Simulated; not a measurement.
# The self-interstitial P_i (6-fold void) in BP (F-43m) at charge −2

Wanted: the geometry of P_i (6-fold void) at charge −2 in BP (F-43m), and the states that it brings. We take a cell of 54 host atoms with 1 P put in.

Main program and level: unnamed code; plane-wave PAW DFT, r2SCAN; relaxation and single points of a defect supercell at fixed charge in a uniform background.

## 1. The starting structure

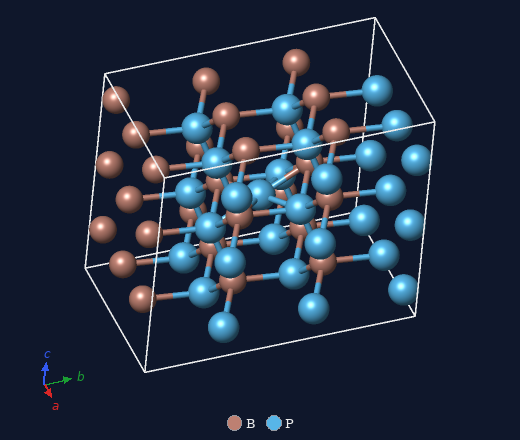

The cell as given, slightly off an axis (boron pink, phosphorus blue). Bonds to atoms that aren't drawn are left out.

The cell holds 55 atoms: 27 B and 28 P. Cell: a = 9.623 Å, b = 9.623 Å, c = 9.623 Å, α = 60.0°, β = 60.0°, γ = 60.0°. It derives from BP (space group F-43m). Nearest the centre at fractional (0.792, 0.125, 0.292): P55 at 0.00 Å, P38 at 1.88 Å, B3 at 1.88 Å, B45 at 1.88 Å, P50 at 1.88 Å, P20 at 1.88 Å, B39 at 1.88 Å, P52 at 2.95 Å. The cell carries charge −2.

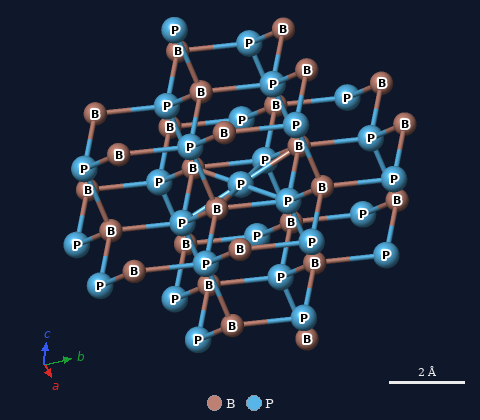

The atoms within 5 Å of the centre.

Coordinates:

```xyz
55
Lattice="0.0000 6.8046 6.8046 6.8046 0.0000 6.8046 6.8046 6.8046 0.0000" Properties=species:S:1:pos:R:3 pbc="T T T"
B     0.0000    0.0000    0.0000
P     3.4023    3.4023    3.4023
B     2.2682    2.2682    0.0000
P     5.6705    5.6705    3.4023
B     4.5364    4.5364    0.0000
P     7.9386    7.9386    3.4023
B     2.2682    0.0000    2.2682
P     5.6705    3.4023    5.6705
B     4.5364    2.2682    2.2682
P     7.9386    5.6705    5.6705
B     6.8046    4.5364    2.2682
P    10.2068    7.9386    5.6705
B     4.5364    0.0000    4.5364
P     7.9386    3.4023    7.9386
B     6.8046    2.2682    4.5364
P    10.2068    5.6705    7.9386
B     9.0727    4.5364    4.5364
P    12.4750    7.9386    7.9386
B     0.0000    2.2682    2.2682
P     3.4023    5.6705    5.6705
B     2.2682    4.5364    2.2682
P     5.6705    7.9386    5.6705
B     4.5364    6.8046    2.2682
P     7.9386   10.2068    5.6705
B     2.2682    2.2682    4.5364
P     5.6705    5.6705    7.9386
B     4.5364    4.5364    4.5364
P     7.9386    7.9386    7.9386
B     6.8046    6.8046    4.5364
P    10.2068   10.2068    7.9386
B     4.5364    2.2682    6.8046
P     7.9386    5.6705   10.2068
B     6.8046    4.5364    6.8046
P    10.2068    7.9386   10.2068
B     9.0727    6.8046    6.8046
P    12.4750   10.2068   10.2068
B     0.0000    4.5364    4.5364
P     3.4023    7.9386    7.9386
B     2.2682    6.8046    4.5364
P     5.6705   10.2068    7.9386
B     4.5364    9.0727    4.5364
P     7.9386   12.4750    7.9386
B     2.2682    4.5364    6.8046
P     5.6705    7.9386   10.2068
B     4.5364    6.8046    6.8046
P     7.9386   10.2068   10.2068
B     6.8046    9.0727    6.8046
P    10.2068   12.4750   10.2068
B     4.5364    4.5364    9.0727
P     7.9386    7.9386   12.4750
B     6.8046    6.8046    9.0727
P    10.2068   10.2068   12.4750
B     9.0727    9.0727    9.0727
P    12.4750   12.4750   12.4750
P     2.8352    7.3716    6.2375
```

Known beforehand: the electronic dielectric constant, 9.31, and the static one, 9.42, computed on the host (DFPT, PBEsol, on the r2SCAN cell), and a cell off the functional's own equilibrium shifts the ionic part.

The cell's shortest repeat is 9.6 Å.

The run is spin-polarised, with the moment locked to 1 μB.

## 2. Relaxation, r2SCAN

Each atom starts 0.05 Å or so off its site in a random direction: a symmetric start keeps its symmetry, and would miss off-centre moves and Jahn–Teller distortions. Forces are taken on a 2×2×2 shifted mesh. The cell holds 2 electrons more than the neutral one, with a uniform background that keeps it neutral on the whole. The electron count is odd, so at least one spin is unpaired; this run locks the moment at 1 μB.

qm2_M1.relax/input.yaml reads:

```yaml
crystal:
  lattice:
    - [0.0, 2.26818541, 2.26818541]
    - [2.26818541, 0.0, 2.26818541]
    - [2.26818541, 2.26818541, 0.0]
  atoms:
    - { symbol: B, position: [0.0, 0.0, 0.0] }
    - { symbol: P, position: [0.75, 0.75, 0.75] }
  supercell: [3, 3, 3]
  defects:
    - { interstitial: { symbol: P, position: [0.791667, 0.125, 0.291667] } }
total_charge: -2
basis:
  ecutwfc: 500
  xc_grid: 2
hamiltonian:
  xc: r2scan
  pseudopotentials: { kind: paw, paw: { folder: soft_1 } }
kpoints:
  mp_grid: { grid: [2, 2, 2], shift: [0.5, 0.5, 0.5] }
magnetization:
  spin_polarized: true
  initial_magnetization: 1
  spin_locking: { lock_magnetization: hard }
scf:
  occupations: { method: fixed }
  max_iter: 100
output:
  forces: true
  charged_corrections: { epsilon: 9.31, static_epsilon: 9.42 }
relax:
  f_tol: 0.02
  max_steps: 80
  random_displacement: { amplitude: 0.05, seed: 9548 }
checkpoint:
  write: "../qm2_M1.relax.run"
  compress: false
  write_wavefunctions: true
  write_every: 100000
```

The run is started by

```bash
dft run input.yaml --threads 4 --pin off --max-ram 7536MiB --backend cpu --events-out ev --progress --plain --runs-dir out
```

Numbers of over 12 decimals in the logs are rounded to 6 here.

What it wrote:

```text
[... repeated set-up lines and file paths are left out, and long positions are rounded to six places ...]
Warning: This run holds its total moment fixed (magnetization.spin_locking.lock_magnetization: hard) and mixes its density by anderson or broyden (scf.mixing.algorithm, typed or taken by auto). [...]
Engine: dft, x86_64-unknown-linux-gnu
Pseudopotentials: kind: paw
Pseudopotential: B, paw, valence charge 3, recommended cutoff 500 eV (meta_gga), soft_1/B.paw
Pseudopotential: P, paw, valence charge 5, recommended cutoff 500 eV (meta_gga), soft_1/P.paw
Functional definition: r2SCAN
  parameter k0 = 0.174
  parameter k1 = 0.065
  parameter a1 = 4.9479
  exchange = r2scan_x(k0 = k0, k1 = k1, a1 = a1)
  correlation = r2scan_c
Crystal: 55 atoms, lattice volume = 630.129 Å³
Basis set: ecut = 500 eV, 16049 PW (Γ), exchange–correlation on 144×144×144 points (8 copies of the dense FFT grid, shifted against one another)
Bands: 167, of which v1, the nominal top of the filled ones, is band 112 counted from 1 (111 counted from 0)
Symmetry: 1 space group operations
k-points: 4 of 8 (time reversal used)
Non-local potential: B, projectors of the file, l = 0: 2, l = 1: 2, l = 2: 1
Non-local potential: P, projectors of the file, l = 0: 2, l = 1: 2, l = 2: 1
PAW form: soft (Blöchl's): semilocal exchange-correlation on the pseudo side does not see the compensation charge
PAW frozen core: B, regenerated for the run's functional (the file was generated under x = pbe(κ = 0.804, μ = 0.219515), c = pbe(β = 0.066725))
PAW frozen core: P, regenerated for the run's functional (the file was generated under x = pbe(κ = 0.804, μ = 0.219515), c = pbe(β = 0.066725))
PAW one-centre angular grid: B, 302 points (default); XC on 223 of its mesh's 2233 points in the sphere
PAW one-centre angular grid: P, 302 points (default); XC on 160 Gauss nodes
Initial density: superposition of atomic densities (chi_scale 0.1, normalization cell)
Starting moments: Σ|m| = 1 μB on 55 of 55 sites
Initial wavefunctions: pseudopotential atomic-orbital guess
Functional: x = r2scan, c = r2scan; τ floored in thin density (d = 2e-4 eV/Å³)
SCF iter   1: F=—  HF=-25482.628032 eV  |F-HF|=—  |Δ(HF+E_count)|=         —  Δρ=4.26e-2 (↑4.26e-2 ↓4.23e-2)  dr2=5.08e1  dr2_τ=1.56e0  dr2_m=1.29e-2  M=1.000 μB ∫|m|=1.000 μB  β_m=1.20  ethr=3.10e-3  ⟨swp⟩=6.8  Hψ=5143  notcnv=0  defer=412
preconditioner: auto → Resta (q_TF=auto, 2.295 Å⁻¹)  ε∞=4.5  [insulator: Δε(μ)=0.155 eV  Ē_g=11.766 eV  n_scr=136 (ndim 8)  ℏωp=22.1 eV  f_vac=0.000  ε∞_Penn≈4.5]
spin=Collinear: Resta preconditioning applied to the charge; magnetization (m = ρ↑ − ρ↓) channel mixes plain (no charge-response kernel on spin).
SCF iter   2: F=—  HF=-25476.165415 eV  |F-HF|=—  |Δ(HF+E_count)|=    6.46e0  Δρ=2.90e-2 (↑2.90e-2 ↓2.89e-2)  dr2=2.15e1  dr2_τ=4.90e-2  dr2_m=3.93e-3  M=1.000 μB ∫|m|=1.049 μB  β_m=1.20  ethr=3.10e-3  ⟨swp⟩=2.9  Hψ=2129  notcnv=0  defer=423  κ⁻¹=1.0e0(r=1)
SCF iter   3: F=—  HF=-25472.991402 eV  |F-HF|=—  |Δ(HF+E_count)|=    3.17e0  Δρ=1.13e-2 (↑1.12e-2 ↓1.13e-2)  dr2=2.94e0  dr2_τ=1.31e-2  dr2_m=3.38e-3  M=1.000 μB ∫|m|=1.164 μB  β_m=1.20  ethr=3.10e-3  ⟨swp⟩=3.1  Hψ=1904  notcnv=0  defer=421  κ⁻¹=7.7e-2(r=2)
SCF iter   4: F=—  HF=-25472.798599 eV  |F-HF|=—  |Δ(HF+E_count)|=   1.93e-1  Δρ=5.10e-3 (↑5.10e-3 ↓5.05e-3)  dr2=6.59e-1  dr2_τ=2.27e-3  dr2_m=4.01e-4  M=1.000 μB ∫|m|=1.118 μB  β_m=1.20  ethr=1.32e-3  ⟨swp⟩=3.0  Hψ=1889  notcnv=0  defer=426  κ⁻¹=9.6e-3(r=3)
SCF iter   5: F=—  HF=-25472.767829 eV  |F-HF|=—  |Δ(HF+E_count)|=   3.08e-2  Δρ=1.44e-3 (↑1.38e-3 ↓1.44e-3)  dr2=5.72e-2  dr2_τ=2.69e-4  dr2_m=4.14e-4  M=1.000 μB ∫|m|=1.064 μB  β_m=1.20  ethr=2.96e-4  ⟨swp⟩=3.8  Hψ=2108  notcnv=0  defer=428  κ⁻¹=1.0e-3(r=4)
SCF iter   6: F=—  HF=-25472.775763 eV  |F-HF|=—  |Δ(HF+E_count)|=   7.93e-3  Δρ=6.41e-4 (↑6.33e-4 ↓6.41e-4)  dr2=6.45e-3  dr2_τ=1.22e-4  dr2_m=3.45e-5  M=1.000 μB ∫|m|=1.084 μB  β_m=1.20  ethr=2.56e-5  ⟨swp⟩=3.6  Hψ=2106  notcnv=0  defer=428  κ⁻¹=9.8e-5(r=5)
SCF iter   7: F=—  HF=-25472.777789 eV  |F-HF|=—  |Δ(HF+E_count)|=   2.03e-3  Δρ=3.36e-4 (↑3.36e-4 ↓3.27e-4)  dr2=1.45e-3  dr2_τ=4.77e-5  dr2_m=1.07e-5  M=1.000 μB ∫|m|=1.089 μB  β_m=1.20  ethr=2.89e-6  ⟨swp⟩=2.6  Hψ=2108  notcnv=0  defer=428  κ⁻¹=2.5e-5(r=6)
SCF iter   8: F=—  HF=-25472.778456 eV  |F-HF|=—  |Δ(HF+E_count)|=   6.67e-4  Δρ=1.48e-4 (↑1.42e-4 ↓1.48e-4)  dr2=2.75e-4  dr2_τ=5.82e-6  dr2_m=3.95e-6  M=1.000 μB ∫|m|=1.084 μB  β_m=1.20  ethr=6.48e-7  ⟨swp⟩=2.2  Hψ=1842  notcnv=0  defer=428  κ⁻¹=7.4e-6(r=7)
SCF iter   9: F=—  HF=-25472.778653 eV  |F-HF|=—  |Δ(HF+E_count)|=   1.97e-4  Δρ=3.87e-5 (↑3.87e-5 ↓3.82e-5)  dr2=2.65e-5  dr2_τ=2.09e-7  dr2_m=5.43e-7  M=1.000 μB ∫|m|=1.084 μB  β_m=1.20  ethr=1.23e-7  ⟨swp⟩=2.5  Hψ=1842  notcnv=0  defer=428  κ⁻¹=1.4e-6(r=8)
SCF iter  10: F=—  HF=-25472.778662 eV  |F-HF|=—  |Δ(HF+E_count)|=   9.72e-6  Δρ=1.31e-5 (↑1.29e-5 ↓1.31e-5)  dr2=3.21e-6  dr2_τ=1.09e-7  dr2_m=8.80e-8  M=1.000 μB ∫|m|=1.085 μB  β_m=1.20  ethr=4.48e-9  ⟨swp⟩=5.5  Hψ=4098  notcnv=0  κ⁻¹=2.8e-7(r=8)
SCF iter  11: F=-25472.778660 eV  HF=-25472.778661 eV  |F-HF|=7.24e-7  |Δ(HF+E_count)|=   1.45e-6  Δρ=6.16e-6 (↑5.98e-6 ↓6.16e-6)  dr2=5.38e-7  dr2_τ=4.22e-8  dr2_m=1.45e-8  M=1.000 μB ∫|m|=1.085 μB  ethr=1.44e-9  ⟨swp⟩=4.1  Hψ=3182  notcnv=0
SCF 1 converged in 11 iterations: F = -25472.778660 eV  dr2 = 5.38e-7
  greatest PAW one-centre occupation: 0.838 electrons in one spin orbital (limit 2), on the P atom at site 54 (counted from 0), in its partial waves of l = 0
relax step   1: F+E_penalty+E_count = -25472.77866008 eV  Δ(F+E_penalty+E_count) = +0.000e0 eV  max|allowed force component| = 9.225e0 eV/Å  Δτ_max = 0.0000 Å  (11 SCF iters, dr2 threshold 1.00e-5 eV, accepted)
[... the SCF cycles and remarks between the steps are left out from here to the last step ...]
relax step   2: F+E_penalty+E_count = -25476.50899895 eV  Δ(F+E_penalty+E_count) = -3.730e0 eV  max|allowed force component| = 4.175e0 eV/Å  Δτ_max = 0.1610 Å  (8 SCF iters, dr2 threshold 1.00e-4 eV, accepted)
relax step   3: F+E_penalty+E_count = -25477.97465790 eV  Δ(F+E_penalty+E_count) = -1.466e0 eV  max|allowed force component| = 1.148e0 eV/Å  Δτ_max = 0.2000 Å  (8 SCF iters, dr2 threshold 1.00e-4 eV, accepted)
relax step   4: F+E_penalty+E_count = -25478.59228553 eV  Δ(F+E_penalty+E_count) = -6.176e-1 eV  max|allowed force component| = 1.785e0 eV/Å  Δτ_max = 0.2000 Å  (8 SCF iters, dr2 threshold 9.95e-5 eV, accepted)
[...]
SCF iter   3: F=—  HF=-25479.910566 eV  |F-HF|=—  |Δ(HF+E_count)|=   4.80e-5  Δρ=7.21e-5 (↑7.21e-5 ↓7.18e-5)  dr2=8.22e-5  dr2_τ=2.74e-7  dr2_m=1.39e-8  M=1.000 μB ∫|m|=1.021 μB  β_m=1.20  ethr=2.44e-7  ⟨swp⟩=2.6  Hψ=1732  notcnv=0  defer=427  κ⁻¹=2.6e-1(r=2)
SCF iter   4: F=—  HF=-25479.910333 eV  |F-HF|=—  |Δ(HF+E_count)|=   2.33e-4  Δρ=1.64e-5 (↑1.64e-5 ↓1.61e-5)  dr2=6.03e-6  dr2_τ=1.05e-8  dr2_m=3.93e-9  M=1.000 μB ∫|m|=1.021 μB  β_m=1.20  ethr=3.69e-8  ⟨swp⟩=3.0  Hψ=1834  notcnv=0  defer=426  κ⁻¹=4.2e-3(r=3)
SCF iter   5: F=—  HF=-25479.910334 eV  |F-HF|=—  |Δ(HF+E_count)|=   7.79e-7  Δρ=5.89e-6 (↑5.59e-6 ↓5.89e-6)  dr2=5.93e-7  dr2_τ=1.63e-9  dr2_m=3.15e-9  M=1.000 μB ∫|m|=1.021 μB  β_m=1.20  ethr=2.70e-9  ⟨swp⟩=2.2  Hψ=1568  notcnv=0  defer=426  κ⁻¹=2.3e-4(r=4)
SCF iter   6: F=—  HF=-25479.910334 eV  |F-HF|=—  |Δ(HF+E_count)|=   2.93e-7  Δρ=2.63e-6 (↑2.63e-6 ↓2.62e-6)  dr2=1.64e-7  dr2_τ=5.49e-10  dr2_m=8.98e-10  M=1.000 μB ∫|m|=1.021 μB  β_m=1.20  ethr=4.48e-11  ⟨swp⟩=4.8  Hψ=3814  notcnv=0  κ⁻¹=1.2e-4(r=5)
SCF iter   7: F=—  HF=-25479.910334 eV  |F-HF|=—  |Δ(HF+E_count)|=   3.61e-8  Δρ=7.77e-7 (↑7.77e-7 ↓7.62e-7)  dr2=1.35e-8  dr2_τ=6.18e-11  dr2_m=6.50e-10  M=1.000 μB ∫|m|=1.021 μB  β_m=1.20  ethr=4.48e-11  ⟨swp⟩=4.0  Hψ=3573  notcnv=0  κ⁻¹=2.3e-5(r=6)
SCF iter   8: F=-25479.910334 eV  HF=-25479.910334 eV  |F-HF|=8.04e-10  |Δ(HF+E_count)|=   2.28e-9  Δρ=4.21e-7 (↑4.21e-7 ↓4.07e-7)  dr2=4.40e-9  dr2_τ=1.93e-11  dr2_m=1.04e-10  M=1.000 μB ∫|m|=1.021 μB  ethr=6.07e-12  ⟨swp⟩=3.0  Hψ=2806  notcnv=0
SCF 12 converged in 8 iterations: F = -25479.910334 eV  dr2 = 4.40e-9
relax step  12: F+E_penalty+E_count = -25479.91033401 eV  Δ(F+E_penalty+E_count) = -1.307e-3 eV  max|allowed force component| = 1.675e-2 eV/Å  Δτ_max = 0.0044 Å  (8 SCF iters, accepted)
NSCF: frozen V_eff on 4 k-points
the band table was solved once a step of the walk had ended and its energy, with any forces and stress, was formed, with the checks that follow a solve (8030 applications of the Hamiltonian). They found nothing against the state; [...]
iter 1 solved again at ethr=1.96e-12 eV; its pass at ethr=3.10e-3 eV (dr2=4.37e-9 eV) is discarded
SCF iter   1: F=—  HF=-25479.910334 eV  |F-HF|=—  |Δ(HF+E_count)|=         —  Δρ=4.19e-7 (↑4.19e-7 ↓4.06e-7)  dr2=4.36e-9  dr2_τ=1.93e-11  dr2_m=1.04e-10  M=1.000 μB ∫|m|=1.021 μB  β_m=1.20  ethr=1.96e-12  ⟨swp⟩=2.1  Hψ=4600  notcnv=0
SCF iter   2: F=-25479.910334 eV  HF=-25479.910334 eV  |F-HF|=5.86e-10  |Δ(HF+E_count)|=  6.22e-10  Δρ=3.00e-7 (↑2.96e-7 ↓3.00e-7)  dr2=2.36e-9  dr2_τ=8.67e-12  dr2_m=8.09e-12  M=1.000 μB ∫|m|=1.021 μB  ethr=1.96e-12  ⟨swp⟩=2.0  Hψ=2260  notcnv=0
SCF 13 converged in 2 iterations: F = -25479.910334 eV  dr2 = 2.36e-9
NSCF: frozen V_eff on 4 k-points
the band table was solved once a step of the walk had ended and its energy, with any forces and stress, was formed, with the checks that follow a solve (4877 applications of the Hamiltonian). They found nothing against the state; [...]
SCF converged after 2 iterations
Stability not checked: this state was not tested for a lower state beside it, because the mixer in use, unlike msr1, does not test its closes by its own steps (another_mixer; see scf.mixing.algorithm and scf.lower_state_search)
Magnetization: 1.0000 μB (112.0000 up, 111.0000 down)
Absolute magnetization: 1.0221 μB (∫|ρ↑−ρ↓|, with the PAW one-centre terms)
Spin contamination: 0.0004 ħ² per cell (⟨S²⟩ above its minimum at these occupations)
Per-site moments (μB) at R_I (Å): [(0.010221, 0.770884), (0.00599415, 0.807852), (0.010822, 0.769984), [... 52 left out ...]
Free energy (F): -25479.910334 eV
Harris-Foulkes:  -25479.910334 eV  (|F-HF|=5.86e-10)
Internal energy: -25479.910334 eV  (E = F + TS)
E sigma→0 (E₀):  -25479.910334 eV
Fermi energy:    11.267420 (↑ 11.385430, ↓ 10.293978) eV
--- Per-component energies (eV) ---
  E_band       = 598.127010
  E_kinetic    = 3404.346000
  E_local      = -1676.364496  (includes V_loc(G=0)·N_el)
  E_nonlocal   = 1091.038761
  E_hartree    = 492.805847
  E_xc         = -2843.934863
  E_vxc        = -3059.570947  (∫ρ·V_xc dr)
  E_paw        = -18000.980305  (= ΣΔE_a)
  E_vpaw       = -286.573173  (= ΣTr[D̂ρ^β])
  E_aug_tail   = 0.000007  (compensation charges beyond the density's cutoff)
  E_vtau       = 139.639175  (kinetic-family band-sum trace: ∫τ·v_τ [+ j·A + Jᵃ·Aᵃ] dr)
  E_ewald      = -7943.779762
  E_core_change = -3.041523  (= ΣΔE_core)
  E_smearing   = -0.000000  (= −TS)
  E_closure    = 0.000000  (closes the sum)
  E_deformation_potential = -33.265274  (in the stress; not in F)
  Σ components = -25479.910334   (vs F -25479.910334, Δ=0.00e0)
--- Forces (eV/Å), atoms counted from 1 ---
  atom   1  B      0.01114918    -0.01449138     0.00321341
  atom   2  P      0.00231387    -0.00192330    -0.00062396
  atom   3  B     -0.00281303     0.00963023     0.00336920
  [... 16 atoms left out ...]
  atom  20  P     -0.00340924     0.00664299     0.00037174
  [... 1 atom left out ...]
  atom  22  P      0.00034219    -0.00191191     0.00396758
  [... 15 atoms left out ...]
  atom  38  P     -0.00201199    -0.00946423    -0.00472384
  atom  39  B      0.00425030     0.00812083     0.00427697
  [... 1 atom left out ...]
  atom  41  B     -0.00352786     0.00199331    -0.00544438
  [... 3 atoms left out ...]
  atom  45  B      0.00865590     0.00474499     0.00342837
  [... 4 atoms left out ...]
  atom  50  P     -0.00469263     0.01280556    -0.00498626
  [... 1 atom left out ...]
  atom  52  P     -0.00215458     0.00194989    -0.00282447
  [... 2 atoms left out ...]
  atom  55  P     -0.00306082    -0.01668137     0.01678048
  max |Σ_I F_I| component: 2.37e-3 eV/Å
--- Charged-cell corrections in eV (Makov–Payne, q = -2.000 e, ε = 9.420) ---
  F (periodic)     = -25479.910334  (uncorrected; the corrections below are reported, never added to it)
  E_corr1          = +1.029977  (monopole, q²α_M/2εL)
  F Makov-Payne    = -25478.880357  (F + E_corr1; no measured alignment; for a localised charge, not one spread in a band: unchecked)
  no potential alignment in this run, which stands beside a crystal: run the host's input off dft write-host-input, and read the two finished runs by dft place-levels (neither reads a slab, a wire or a sheet, whose cell leaves a vacuum)
--- Band table (eV; the first three rows and the last of 8) ---
  k-point 0 ↑: bands = ["-7.0245", "-6.0246", "-5.4545", "-5.3710", [... 159 left out ...] "16.6498", "16.7002", "16.8025", "16.8834"]
  k-point 1 ↑: bands = ["-6.7618", "-6.2681", "-5.8949", "-5.6449", [... 159 left out ...] "15.9499", "15.9912", "16.0348", "16.0768"]
  [... further k-points left out ...]
--- Relaxed structure (12 steps of the walk, 11 accepted, 0 SCFs on fresh bases) ---
  F+E_penalty+E_count = -25479.91033401 eV   max|allowed force component| = 1.675e-2 eV/Å
  atoms:
    - { symbol: B, position: [0.017858, -0.005132, -0.034334] }
    - { symbol: P, position: [0.246658, 0.252479, 0.252024] }
    - { symbol: B, position: [-0.011957, 0.024778, 0.358106] }
    [... 16 atoms left out ...]
    - { symbol: P, position: [0.569629, 0.259514, 0.255154] }
    [... 1 atom left out ...]
    - { symbol: P, position: [0.578623, 0.254697, 0.586670] }
    [... 15 atoms left out ...]
    - { symbol: P, position: [0.911909, 0.265930, 0.257087] }
    - { symbol: B, position: [0.639148, 0.012876, 0.348635] }
    [... 1 atom left out ...]
    - { symbol: B, position: [0.660829, 0.004525, 0.672268] }
    [... 3 atoms left out ...]
    - { symbol: B, position: [0.659564, 0.341942, 0.337814] }
    [... 4 atoms left out ...]
    - { symbol: P, position: [1.036489, 0.852342, 0.184000] }
    [... 1 atom left out ...]
    - { symbol: P, position: [0.910102, 0.922223, 0.593904] }
    [... 2 atoms left out ...]
    - { symbol: P, position: [0.846203, 0.042177, 0.263716] }
```

Run time: 4.4 min. Hardware: 4 threads of Intel Xeon 6975P-C (Granite Rapids), shared host; peak memory 3.6 GiB; 17 min of CPU time.

[end of part 1 of 2]

[Logs are printed without paths, hosts, clocks, repeated set-up lines and the standing remarks that a program may print on its own settings, such as how far it seeks lower states.]

[Hosts, paths, dates, database ids (printed as entryN), source tags and the programs' standing remarks are cut or masked in the printed files.]

[A defect's name tells the site on which it was built; relaxed atoms can leave that site.]

[For some hosts the program warned that the k-mesh of the response run may be too coarse for force constants and the static dielectric constant; such warnings are not shown here.]
